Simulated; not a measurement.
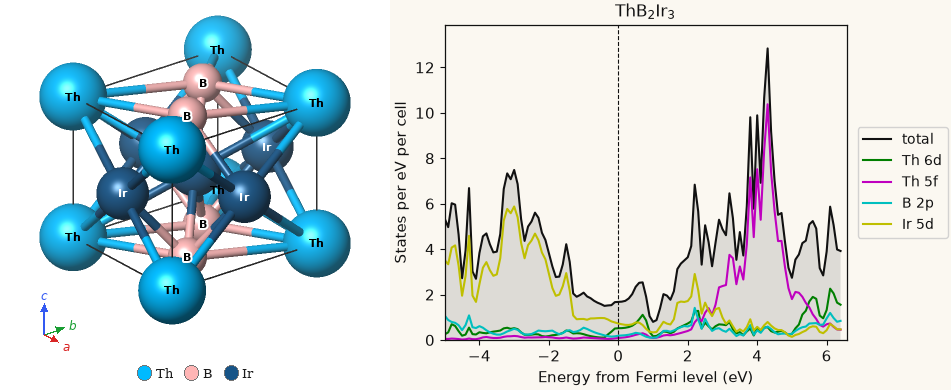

Density of states, beside the structure. Energies are counted from the Fermi level. The partial curves are projected on Löwdin-orthogonalised atomic shells.

Structure: ThB2Ir3, space group P6/mmm (No. 191), 6 atoms in the cell, ThB2Ir3 type.

DFT HSE06 + D3(BJ), scalar-relativistic, plane waves, PAW, no spin polarisation, 4×4×6 k mesh, 420 eV cutoff, Gaussian smearing of 0.05 eV.

Q: Metal or insulator, and how many states lie at the Fermi level?

A: It is a metal. The density of states at the Fermi level is about 1.7 per eV and cell (mean within 0.25 eV), or 0.28 per atom.

Q: What carries the states at the Fermi level?

A: By projected weight, the states within 0.3 eV of the Fermi level are Ir 5d (50 %) and Th 6d (30 %).

The cell is at −10 GPa in this functional. Spin-orbit coupling is left out, which matters for Th and Ir.

The run behind this (6 atoms in its input) took 13 s of wall time on 8 threads of Arm Neoverse V2, with a peak memory of 2.1 GiB. The host was shared, and the program was a development build.
